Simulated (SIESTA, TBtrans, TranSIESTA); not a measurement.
# Green-function transport: point contact of two Ag(111) tips, apexes (Ag and Ag) 2.93 Å apart as built, 3 x 3 cell (relaxed at zero bias, lead layers held), part 2 of 3

The experiment to be met: in break junctions of the monovalent metals, Ag among them, the last plateau before tunnelling lies close to 1 G0 and is taken as a one-atom contact (Quantum properties of atomic-sized conductors (review, 2002), arXiv cond-mat/0208239). A study of how the conductance of point contact of two Ag(111) tips, apexes (Ag and Ag) 2.93 Å apart as built, 3 x 3 cell (relaxed at zero bias, lead layers held) changes with the level of theory. The current runs along the third cell vector; the first and last atoms are layers of the leads.

SIESTA 5.4.2, TBtrans 5.4.2 and TranSIESTA 5.4.2; PBE, numerical atomic orbitals (SZP), PseudoDojo norm-conserving files converted to PSML; other levels are named step by step (the session's first sound run).

So far. Step 2 (Relaxation with the leads held): The path lists 10 of the run's 16 geometries, picked evenly, with step numbers rebuilt afterwards that can be off by one. From the first geometry to the last the energy changes by -0.626 eV. Step 3 (Bulk run of the lead): SIESTA lists orbital radii in bohr. The longest on the lead's atoms, 6.90 bohr, is 3.65 Å, so two such orbitals overlap up to 7.30 Å; the nearest atoms of layers two apart are 9.73 Å apart.

## (4) The junction at zero bias, case PBE, SZP, periodic

This step: PBE, numerical atomic orbitals (SZP), PseudoDojo norm-conserving files converted to PSML; periodic run of the junction (SIESTA 5.4.2).

System of this step: point contact of two Ag(111) tips, apexes (Ag and Ag) 2.93 Å apart as built, 3 x 3 cell as built, then relaxed. The cell holds 71 atoms: 71 Ag. Its edges and angles: a = 8.803 Å, b = 8.803 Å, c = 26.650 Å, α = 90.0°, β = 90.0°, γ = 60.0°. Regions: left electrode layer, 27 atoms (27 Ag); scattering region, 17 atoms (17 Ag); right electrode layer, 27 atoms (27 Ag). The structure's axis is c.

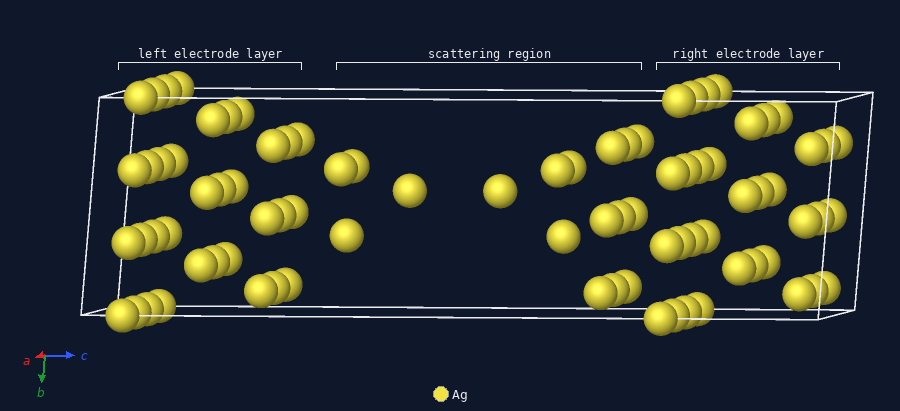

The cell of this step (silver yellow). Some periodic images of atoms are drawn too.

The junction runs as a periodic cell, and its Hamiltonian is saved for the transmission.

DEV.fdf reads:

```
SystemLabel DEV
NumberOfAtoms 71
NumberOfSpecies 1
%block ChemicalSpeciesLabel
  1 47 Ag
%endblock ChemicalSpeciesLabel
LatticeConstant 1.0 Ang
%block LatticeVectors
  8.803479 0.000000 0.000000
  4.401740 7.624037 0.000000
  0.000000 0.000000 26.650436
%endblock LatticeVectors
AtomicCoordinatesFormat Ang
%block AtomicCoordinatesAndAtomicSpecies
  0.000000 0.000000 1.198002 1
  1.467247 2.541346 1.198002 1
  2.934493 5.082691 1.198002 1
  2.934493 0.000000 1.198002 1
  4.401740 2.541346 1.198002 1
  5.868986 5.082691 1.198002 1
  5.868986 0.000000 1.198002 1
  7.336233 2.541346 1.198002 1
  8.803479 5.082691 1.198002 1
  1.467247 0.847115 3.594005 1
  2.934493 3.388461 3.594005 1
  4.401740 5.929806 3.594005 1
  4.401740 0.847115 3.594005 1
  5.868986 3.388461 3.594005 1
  7.336233 5.929806 3.594005 1
  7.336233 0.847115 3.594005 1
  8.803479 3.388461 3.594005 1
  10.270726 5.929806 3.594005 1
  2.934493 1.694230 5.990009 1
  4.401740 4.235576 5.990009 1
  5.868986 6.776922 5.990009 1
  5.868986 1.694230 5.990009 1
  7.336233 4.235576 5.990009 1
  8.803479 6.776922 5.990009 1
  8.803479 1.694230 5.990009 1
  10.270726 4.235576 5.990009 1
  11.737973 6.776922 5.990009 1
  4.468907 2.580124 8.204099 1
  7.268865 2.580839 8.204599 1
  5.869507 5.004601 8.204599 1
  5.869052 3.388498 10.486435 1
  5.866764 3.387178 13.755552 1
  4.467588 2.579364 16.045371 1
  7.261812 2.579331 16.045026 1
  5.864672 4.999250 16.045025 1
  2.934493 1.694230 18.264423 1
  4.401740 4.235576 18.264423 1
  5.868986 6.776922 18.264423 1
  5.868986 1.694230 18.264423 1
  7.336233 4.235576 18.264423 1
  8.803479 6.776922 18.264423 1
  8.803479 1.694230 18.264423 1
  10.270726 4.235576 18.264423 1
  11.737973 6.776922 18.264423 1
  0.000000 0.000000 20.660427 1
  1.467247 2.541346 20.660427 1
  2.934493 5.082691 20.660427 1
  2.934493 0.000000 20.660427 1
  4.401740 2.541346 20.660427 1
  5.868986 5.082691 20.660427 1
  5.868986 0.000000 20.660427 1
  7.336233 2.541346 20.660427 1
  8.803479 5.082691 20.660427 1
  1.467247 0.847115 23.056430 1
  2.934493 3.388461 23.056430 1
  4.401740 5.929806 23.056430 1
  4.401740 0.847115 23.056430 1
  5.868986 3.388461 23.056430 1
  7.336233 5.929806 23.056430 1
  7.336233 0.847115 23.056430 1
  8.803479 3.388461 23.056430 1
  10.270726 5.929806 23.056430 1
  2.934493 1.694230 25.452434 1
  4.401740 4.235576 25.452434 1
  5.868986 6.776922 25.452434 1
  5.868986 1.694230 25.452434 1
  7.336233 4.235576 25.452434 1
  8.803479 6.776922 25.452434 1
  8.803479 1.694230 25.452434 1
  10.270726 4.235576 25.452434 1
  11.737973 6.776922 25.452434 1
%endblock AtomicCoordinatesAndAtomicSpecies
XC.Functional GGA
XC.Authors PBE
PAO.BasisSize SZP
PAO.EnergyShift 0.01 Ry
PAO.SplitNorm 0.15
Mesh.Cutoff 300 Ry
ElectronicTemperature 300 K
Spin non-polarized
MaxSCFIterations 200
SCF.MustConverge true
SCF.DM.Tolerance 0.0001
SCF.H.Tolerance 0.001 eV
SCF.Mixer.Method Pulay
SCF.Mixer.Weight 0.05
SCF.Mixer.History 10
WriteMullikenPop 1
%block kgrid.MonkhorstPack
  4 0 0 0.0
  0 4 0 0.0
  0 0 2 0.0
%endblock kgrid.MonkhorstPack
%block TS.Elecs
  Left
  Right
%endblock TS.Elecs
%block TS.Elec.Left
  HS ELEC.TSHS
  chemical-potential Left
  semi-inf-direction -A3
  electrode-position 1
  bulk false
  Eta 0.0001 eV
  Out-of-core true
  tbt.Out-of-core false
%endblock TS.Elec.Left
%block TS.Elec.Right
  HS ELEC.TSHS
  chemical-potential Right
  semi-inf-direction +A3
  electrode-position end -1
  bulk false
  Eta 0.0001 eV
  Out-of-core true
  tbt.Out-of-core false
%endblock TS.Elec.Right
%block TS.ChemPots
  Left
  Right
%endblock TS.ChemPots
%block TS.ChemPot.Left
  mu V/2
  contour.eq
    begin
      C-Left
      T-Left
    end
%endblock TS.ChemPot.Left
%block TS.Contour.C-Left
  part circle
  from -110.0 eV + V/2 to -10 kT + V/2
  points 40
  method g-legendre
%endblock TS.Contour.C-Left
%block TS.Contour.T-Left
  part tail
  from prev to inf
  points 10
  method g-fermi
%endblock TS.Contour.T-Left
%block TS.ChemPot.Right
  mu -V/2
  contour.eq
    begin
      C-Right
      T-Right
    end
%endblock TS.ChemPot.Right
%block TS.Contour.C-Right
  part circle
  from -110.0 eV - V/2 to -10 kT - V/2
  points 40
  method g-legendre
%endblock TS.Contour.C-Right
%block TS.Contour.T-Right
  part tail
  from prev to inf
  points 10
  method g-fermi
%endblock TS.Contour.T-Right
TS.Elecs.Neglect.Principal true
TS.Contours.Eq.Pole 2.5 eV
%block TS.Contours.nEq
  neq
%endblock TS.Contours.nEq
%block TS.Contour.nEq.neq
  part line
  from -|V|/2 - 5 kT to |V|/2 + 5 kT
  delta 0.02 eV
  method mid-rule
%endblock TS.Contour.nEq.neq
SaveElectrostaticPotential true
DM.UseSaveDM true
SolutionMethod diagon
TS.HS.Save true
```

Launch:

```bash
> OMP_NUM_THREADS=1 mpirun -n 8 siesta DEV.fdf > periodic.scf0.out
```

What it wrote:

```text
[set-up: chosen lines alone; mixer, timer, moment and ruler lines and repeats of a warning are left out throughout]
                           *  WELCOME TO SIESTA  *
reinit: Reading from file DEV.fdf
reinit: System Label: DEV
Semicore shell(s) with  8 electrons included in the valence for Ag
# WARNING: This information might be incomplete!
siesta: System type = bulk
initatomlists: Number of atoms, orbitals, and projectors:     71   923  1278
redata: Spin configuration                          = none
redata: Mesh Cutoff                                 =   300.0000 Ry
redata: Max. number of SCF Iter                     =      200
Total number of electrons:  1349.000000
siesta: k-grid: Number of k-points = 23
Attempting to read DM from file... Failed...
InitMesh: MESH = 80 x 80 x 288 = 1843200
InitMesh: Mesh cutoff (required, used) =   300.000   304.307 Ry
[...]
iscf     Eharris(eV)        E_KS(eV)     FreeEng(eV)     dDmax    Ef(eV) dHmax(eV)
   scf:    1  -298638.528803  -299144.083779  -299144.150180  0.672833 -0.490701 35.014703
   scf:    2  -298825.510995  -299169.639391  -299169.677848  0.160525 -1.114913 34.505182
   scf:    3  -299295.251711  -299287.932972  -299288.015546  0.102691 -1.063972 10.686245
   scf:    4  -299376.854869  -299337.618986  -299337.681377  0.074950 -1.686851 11.643920
   scf:    5  -299363.607014  -299351.901828  -299351.954003  0.023298 -1.852837  8.090570
   scf:    6  -299388.287401  -299379.959060  -299380.002968  0.116802 -2.594472  5.503769
   scf:    7  -299383.405878  -299381.980352  -299382.024233  0.004261 -2.567447  2.934116
   scf:    8  -299378.077372  -299382.033393  -299382.080590  0.012660 -2.541726  3.533387
   scf:    9  -299382.561282  -299383.289510  -299383.336489  0.011791 -2.541839  0.837761
   scf:   10  -299383.278026  -299383.283806  -299383.330764  0.000083 -2.542042  0.865817
   scf:   11  -299383.249592  -299383.289600  -299383.338227  0.016822 -2.556912  1.151281
   scf:   12  -299382.946152  -299383.326414  -299383.375127  0.010152 -2.531216  0.946386
   scf:   13  -299383.444692  -299383.417149  -299383.465986  0.005654 -2.539506  0.181707
   scf:   14  -299383.420361  -299383.419123  -299383.468042  0.000548 -2.544039  0.118865
   scf:   15  -299383.417951  -299383.420080  -299383.468952  0.001634 -2.548275  0.085465
   scf:   16  -299383.420845  -299383.420733  -299383.469578  0.000698 -2.547818  0.011241
   scf:   17  -299383.420735  -299383.420767  -299383.469630  0.000664 -2.550150  0.014542
   scf:   18  -299383.420912  -299383.420864  -299383.469690  0.000211 -2.550299  0.002950
   scf:   19  -299383.420863  -299383.420864  -299383.469693  0.000064 -2.550498  0.003486
   scf:   20  -299383.420876  -299383.420870  -299383.469695  0.000014 -2.550634  0.001721
   scf:   21  -299383.420902  -299383.420886  -299383.469697  0.000030 -2.550959  0.001016
   scf:   22  -299383.420894  -299383.420890  -299383.469697  0.000009 -2.551066  0.000760
SCF Convergence by DM+H criterion
max |DM_out - DM_in|         :     0.0000089051
max |H_out - H_in|      (eV) :     0.0007598019
SCF cycle converged after 22 iterations
[...]
siesta: E_KS(eV) =          -299383.4209
[...]
Max    0.342749    constrained
[...]
siesta: Final energy (eV):
siesta:  Band Struct. =  -43442.314277
siesta:       Kinetic =  102063.665331
siesta:       Hartree =  488343.281589
siesta:         Edftu =       0.000000
siesta:       Eso     =       0.000000
siesta:    Ext. field =       0.000000
siesta:         Exch. =  -42242.949702
siesta:         Corr. =   -2436.557693
siesta:     Bulk bias =       0.000000
siesta:   Exch.-corr. =  -44679.507395
siesta:  Ion-electron =-1084819.157152
siesta:       Ion-ion =  239708.296736
siesta:       Ekinion =       0.000000
siesta: D3 dispersion =       0.000000
siesta:         Total = -299383.420890
siesta:         Fermi =      -2.551066
[...]
WARNING: BASIS_ENTHALPY and BASIS_HARRIS_ENTHALPY files are deprecated. They will be removed in future releases.
[...]
dhscf: Vacuum level (max, mean) =    1.202237    0.992586 eV
[...]
Job completed
Job completed
```

Elapsed: 11 min, on 8 MPI ranks of Arm Neoverse N1, shared host; peak memory 2 GiB.

This step gave:

```
free energy  : -299383.4697 eV
Fermi energy : -2.551 eV
orbitals     : 923
```

This run is periodic; the leads' self-energies come in only at the next step. The largest force on an atom between the electrode layers is 0.48 eV/Å; atoms there that the relaxation held count too.

## (5) T(E) at 0 V, case PBE, SZP, periodic

This step: PBE, numerical atomic orbitals (SZP), PseudoDojo norm-conserving files converted to PSML; Hamiltonian of the periodic cell between leads' self-energies (TBtrans 5.4.2).

With the Hamiltonian fixed, the transmission follows on an energy grid along the real axis; no further self-consistency is needed.

TBT.fdf reads:

```
TS.Voltage 0 eV
TBT.HS DEV.TSHS
%block TBT.k
  4 0 0 0.0
  0 4 0 0.0
  0 0 1 0.0
%endblock TBT.k
%block TBT.Contour.line
  from -1.02 eV to 1.02 eV
  delta 0.04 eV
  method mid-rule
%endblock TBT.Contour.line
TBT.T.Bulk true
TBT.DOS.Gf true
TBT.T.Eig 5
TBT.Elecs.Eta 0.0001 eV
%include DEV.fdf
```

Launch:

```bash
> OMP_NUM_THREADS=1 mpirun -n 8 tbtrans TBT.fdf > periodic.tbt0.out
```

What it wrote:

```text
[set-up: chosen lines alone; mixer, timer, moment and ruler lines and repeats of a warning are left out throughout]
                           *  WELCOME TO TBtrans  *
reinit: Reading from file TBT.fdf
reinit: System Label: DEV
tbt: Number of transport k-points = 10
tbt: Electronic temperature (reference)             =  300.0000 K
tbt: No applied bias
tbt:           >> Electrodes <<
tbt: >> Left
tbt:   Chemical shift                               =    0.000000 eV
tbt:   Electronic temperature                       =  300.000000 K
tbt:   Electrode self-energy imaginary Eta          =  0.1000E-03 eV
tbt: >> Right
tbt:   Chemical shift                               =    0.000000 eV
tbt:   Electronic temperature                       =  300.000000 K
tbt:   Electrode self-energy imaginary Eta          =  0.1000E-03 eV
ts:              >> TBtrans contour <<
 Left principal cell is perfect!
 Right principal cell is perfect!
Region (17): [A]-device
  [ 28 -- 44 ]
  [ 1 -- 27 ]
  [ 28 -- 31 ]
  [ 45 -- 71 ]
  [ 32 -- 44 ]
Region (2): [TRI] device region
tbt: [memory] sum of electrode and sparse: 30.678 MB
tbt: Estimated file size of DEV.TBT.nc: 1.822 MB
[...]
Currents (ensure entire Fermi function window):
Left -> Right, V [V] / I [A]:  0.00000     V /  0.00000     A
Left -> Right, V [V] / P [W]:  0.00000     V /  0.00000     W
```

Wall time 8.3 min (8 MPI ranks); peak memory 0.81 GiB.

This step gave:

```yaml
transmission_at_the_fermi_level: 0.8383
open_channels_of_the_lead: 7.685
conductance: 0.8428 G₀
```

One spin. Table of transmission by energy, zero at the Fermi level:

| energy (eV) | transmission |
| --- | --- |
| -1.000 | 0.387 |
| -0.880 | 0.448 |
| -0.760 | 0.512 |
| -0.640 | 0.579 |
| -0.520 | 0.654 |
| -0.400 | 0.730 |
| -0.280 | 0.794 |
| -0.160 | 0.789 |
| -0.040 | 0.833 |
| 0.000 | 0.838 |
| 0.040 | 0.847 |
| 0.160 | 0.874 |
| 0.280 | 0.897 |
| 0.400 | 0.655 |
| 0.520 | 0.656 |
| 0.640 | 0.683 |
| 0.760 | 0.718 |
| 0.880 | 0.760 |
| 1.000 | 0.806 |

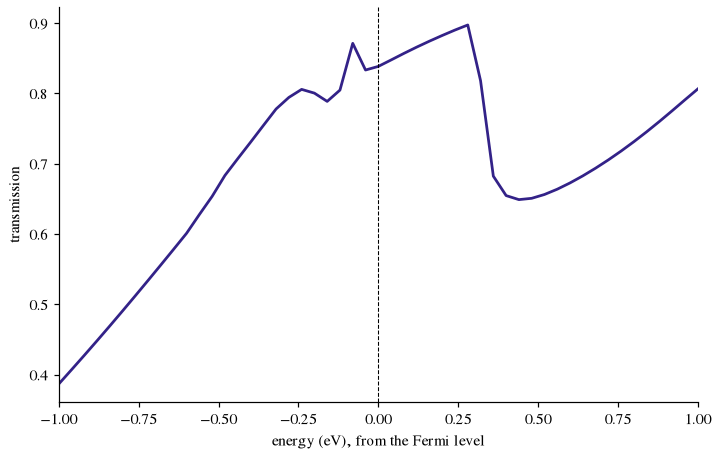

Transmission against energy.

At the mean Fermi level; k in fractions of b1, b2. Transmission by k:

| k1 | k2 | weight | t |
| --- | --- | --- | --- |
| -0.25 | -5.91e-18 | 0.125 | 0.9495 |
| 0 | 0 | 0.0625 | 0.08795 |
| 0.5 | 1.18e-17 | 0.0625 | 0.8566 |
| -0.25 | 0.25 | 0.125 | 0.8431 |
| 0 | 0.25 | 0.125 | 0.9495 |
| 0.25 | 0.25 | 0.125 | 0.9494 |
| 0.5 | 0.25 | 0.125 | 0.8431 |
| -0.25 | 0.5 | 0.125 | 0.8431 |
| 0 | 0.5 | 0.0625 | 0.8566 |
| 0.5 | 0.5 | 0.0625 | 0.8566 |

One spin. Table of open channels of the lead by energy, zero at the Fermi level:

| energy (eV) | open channels of the lead |
| --- | --- |
| -1.000 | 5.69 |
| -0.920 | 5.69 |
| -0.800 | 5.69 |
| -0.720 | 5.69 |
| -0.600 | 5.69 |
| -0.520 | 6.06 |
| -0.400 | 6.81 |
| -0.320 | 7.56 |
| -0.200 | 7.56 |
| -0.120 | 7.69 |
| 0.000 | 7.69 |
| 0.120 | 7.69 |
| 0.200 | 7.69 |
| 0.320 | 7.31 |
| 0.400 | 7.31 |
| 0.480 | 7.31 |
| 0.600 | 7.31 |
| 0.720 | 7.31 |
| 0.800 | 7.31 |
| 0.880 | 7.31 |
| 1.000 | 7.31 |

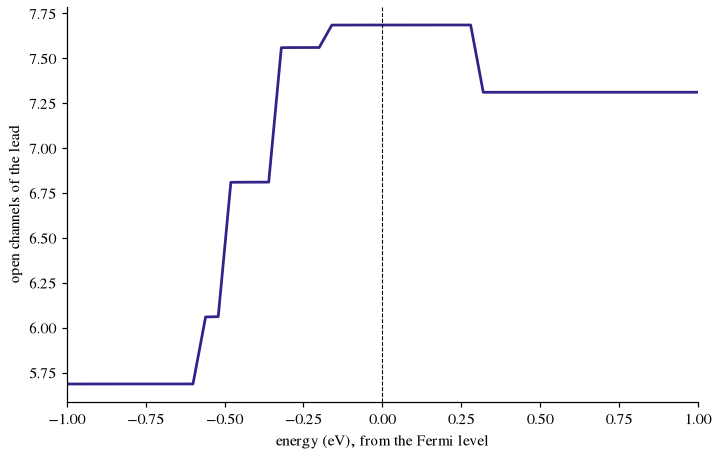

Open channels of the lead, plotted against energy.

The eigenchannel transmission by energy, zero at the Fermi level:

| energy (eV) | channel 1 | channel 2 | channel 3 |
| --- | --- | --- | --- |
| -1.000 | 0.386 | 1.7e-4 | 1.3e-4 |
| -0.880 | 0.448 | 2.3e-4 | 1.8e-4 |
| -0.760 | 0.512 | 3.2e-4 | 2.3e-4 |
| -0.640 | 0.578 | 4.5e-4 | 3.1e-4 |
| -0.520 | 0.653 | 6.3e-4 | 4.1e-4 |
| -0.400 | 0.729 | 7.8e-4 | 5.5e-4 |
| -0.280 | 0.792 | 9.9e-4 | 7.5e-4 |
| -0.160 | 0.786 | 0.00130 | 0.00102 |
| -0.040 | 0.830 | 0.00173 | 0.00139 |
| 0.000 | 0.835 | 0.00189 | 0.00154 |
| 0.040 | 0.844 | 0.00207 | 0.00170 |
| 0.160 | 0.869 | 0.00266 | 0.00231 |
| 0.280 | 0.891 | 0.00330 | 0.00304 |
| 0.400 | 0.648 | 0.00434 | 0.00264 |
| 0.520 | 0.647 | 0.00575 | 0.00346 |
| 0.640 | 0.671 | 0.00772 | 0.00439 |
| 0.760 | 0.702 | 0.0103 | 0.00548 |
| 0.880 | 0.740 | 0.0136 | 0.00668 |
| 1.000 | 0.781 | 0.0177 | 0.00781 |

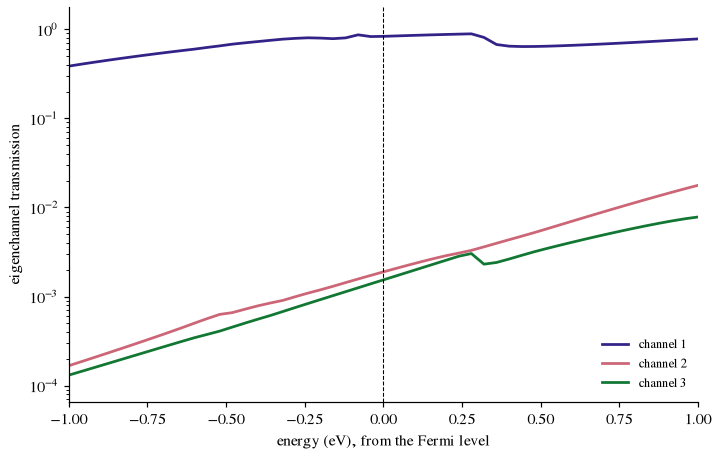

Eigenchannel transmission against energy.

The conductance is 0.843 G0. At the Fermi level one eigenchannel carries it, with T = 0.83 (means over the transverse mesh). By hand: With G0 = 2e²/h = 77.48 µS, G = 0.843 × 77.48 µS = 65.3 µS, a resistance of 15.3 kΩ a cell.

## (6) Self-consistent junction, 0 V, case basis SZ

This step: PBE, numerical atomic orbitals (SZ), PseudoDojo norm-conserving files converted to PSML; periodic run of the junction (SIESTA 5.4.2).

Changed here: basis SZ. A smaller basis is cheaper as a rule and a larger one more complete; the conductance shows what that is worth. The electrode was run again at this level first.

DEV.fdf, as its differences from that of step 4:

```diff
@@ -88,3 +88,3 @@
 XC.Authors PBE
-PAO.BasisSize SZP
+PAO.BasisSize SZ
 PAO.EnergyShift 0.01 Ry
```

Launch:

```bash
> OMP_NUM_THREADS=1 mpirun -n 8 siesta DEV.fdf > sz.scf0.out
```

What it wrote:

```text
[...]
initatomlists: Number of atoms, orbitals, and projectors:     71   710  1278
siesta: k-grid: Number of k-points = 23
Attempting to read DM from file... Failed...
InitMesh: MESH = 80 x 80 x 288 = 1843200
[...]
iscf     Eharris(eV)        E_KS(eV)     FreeEng(eV)     dDmax    Ef(eV) dHmax(eV)
[...]
scf:   13  -299173.617211  -299173.617262  -299173.639516  0.000858  0.552785  0.015433
   scf:   14  -299173.617293  -299173.617296  -299173.639553  0.000367  0.552977  0.003999
   scf:   15  -299173.617299  -299173.617299  -299173.639554  0.000119  0.553127  0.003236
   scf:   16  -299173.617296  -299173.617298  -299173.639555  0.000062  0.553162  0.000574
[...]
SCF Convergence by DM+H criterion
max |DM_out - DM_in|         :     0.0000622138
max |H_out - H_in|      (eV) :     0.0005744255
SCF cycle converged after 16 iterations
siesta:         Total = -299173.617298
siesta:         Fermi =       0.553162
dhscf: Vacuum level (max, mean) =    1.314740    1.229022 eV
Job completed
```

It took 4.4 min on 8 MPI ranks; peak memory 1.6 GiB.

## (7) Transmission at zero bias, case basis SZ

This step: PBE, numerical atomic orbitals (SZ), PseudoDojo norm-conserving files converted to PSML; Hamiltonian of the periodic cell between leads' self-energies (TBtrans 5.4.2).

TBT.fdf is that of step 5.

Launch:

```bash
> OMP_NUM_THREADS=1 mpirun -n 8 tbtrans TBT.fdf > sz.tbt0.out
```

What it wrote:

```text
[set-up: chosen lines alone; mixer, timer, moment and ruler lines and repeats of a warning are left out throughout]
                           *  WELCOME TO TBtrans  *
reinit: Reading from file TBT.fdf
reinit: System Label: DEV
tbt: Number of transport k-points = 10
tbt: Electronic temperature (reference)             =  300.0000 K
tbt: No applied bias
tbt:           >> Electrodes <<
tbt: >> Left
tbt:   Chemical shift                               =    0.000000 eV
tbt:   Electronic temperature                       =  300.000000 K
[...]
tbt:   Electronic temperature                       =  300.000000 K
tbt:   Electrode self-energy imaginary Eta          =  0.1000E-03 eV
ts:              >> TBtrans contour <<
 Left principal cell is perfect!
 Right principal cell is perfect!
Region (17): [A]-device
  [ 28 -- 44 ]
  [ 1 -- 27 ]
  [ 28 -- 31 ]
  [ 45 -- 71 ]
  [ 32 -- 44 ]
Region (2): [TRI] device region
tbt: [memory] sum of electrode and sparse: 15.114 MB
tbt: Estimated file size of DEV.TBT.nc: 1.406 MB
[...]
Currents (ensure entire Fermi function window):
Left -> Right, V [V] / I [A]:  0.00000     V /  0.00000     A
Left -> Right, V [V] / P [W]:  0.00000     V /  0.00000     W
```

The job ended after 4 min (8 MPI ranks; peak memory 0.56 GiB).

One spin. The transmission by energy, zero at the Fermi level:

| energy (eV) | transmission |
| --- | --- |
| -1.000 | 0.658 |
| -0.880 | 0.680 |
| -0.760 | 0.700 |
| -0.640 | 0.717 |
| -0.520 | 0.732 |
| -0.400 | 0.747 |
| -0.280 | 0.760 |
| -0.160 | 0.770 |
| -0.040 | 0.779 |
| 0.000 | 0.782 |
| 0.040 | 0.784 |
| 0.160 | 0.791 |
| 0.280 | 0.798 |
| 0.400 | 0.804 |
| 0.520 | 0.810 |
| 0.640 | 0.816 |
| 0.760 | 0.823 |
| 0.880 | 0.831 |
| 1.000 | 0.840 |

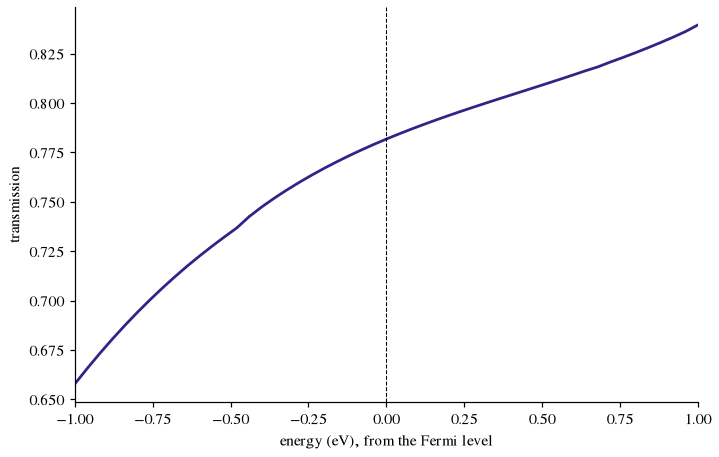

Transmission, plotted against energy.

The conductance is 0.782 G0, 7.3 % under that of the case PBE, SZP, periodic. At the Fermi level one eigenchannel carries it, with T = 0.78 (means over the transverse mesh).

## (8) The junction at zero bias, case basis DZP

This step: PBE, numerical atomic orbitals (DZP), PseudoDojo norm-conserving files converted to PSML; periodic run of the junction (SIESTA 5.4.2).

Changed here: basis DZP. A smaller basis is cheaper as a rule and a larger one more complete; the conductance shows what that is worth. The electrode was run again at this level first.

DEV.fdf, as its differences from that of step 6:

```diff
@@ -88,3 +88,3 @@
 XC.Authors PBE
-PAO.BasisSize SZ
+PAO.BasisSize DZP
 PAO.EnergyShift 0.01 Ry
```

Launch:

```bash
> OMP_NUM_THREADS=1 mpirun -n 8 siesta DEV.fdf > dzp.scf0.out
```

What it wrote:

```text
[...]
initatomlists: Number of atoms, orbitals, and projectors:     71  1349  1278
siesta: k-grid: Number of k-points = 23
Attempting to read DM from file... Failed...
InitMesh: MESH = 80 x 80 x 288 = 1843200
[...]
iscf     Eharris(eV)        E_KS(eV)     FreeEng(eV)     dDmax    Ef(eV) dHmax(eV)
[...]
scf:   19  -299401.362623  -299401.362619  -299401.407900  0.000124 -2.585155  0.002718
   scf:   20  -299401.362642  -299401.362631  -299401.407903  0.000186 -2.585495  0.002647
   scf:   21  -299401.362649  -299401.362640  -299401.407905  0.000153 -2.585860  0.001773
   scf:   22  -299401.362647  -299401.362644  -299401.407906  0.000072 -2.586076  0.000537
[...]
SCF Convergence by DM+H criterion
max |DM_out - DM_in|         :     0.0000721142
max |H_out - H_in|      (eV) :     0.0005372537
SCF cycle converged after 22 iterations
siesta:         Total = -299401.362644
siesta:         Fermi =      -2.586076
dhscf: Vacuum level (max, mean) =    1.359666    1.181431 eV
Job completed
```

Wall time 26 min (8 MPI ranks); peak memory 2.2 GiB.

The largest force on an atom between the electrode layers is 0.41 eV/Å; atoms there that the relaxation held count too.

(Part 2 of 3 ends here.)

[Logs are printed without paths, hosts, clocks, repeated set-up lines and the standing remarks that a program may print on its own settings, such as how far it seeks lower states.]

[Hosts, paths, dates, database ids (printed as entryN), source tags and the programs' standing remarks are cut or masked in the printed files.]

[The hand estimate by Mott's formula is printed only where it lies within 25 % of the full integral.]
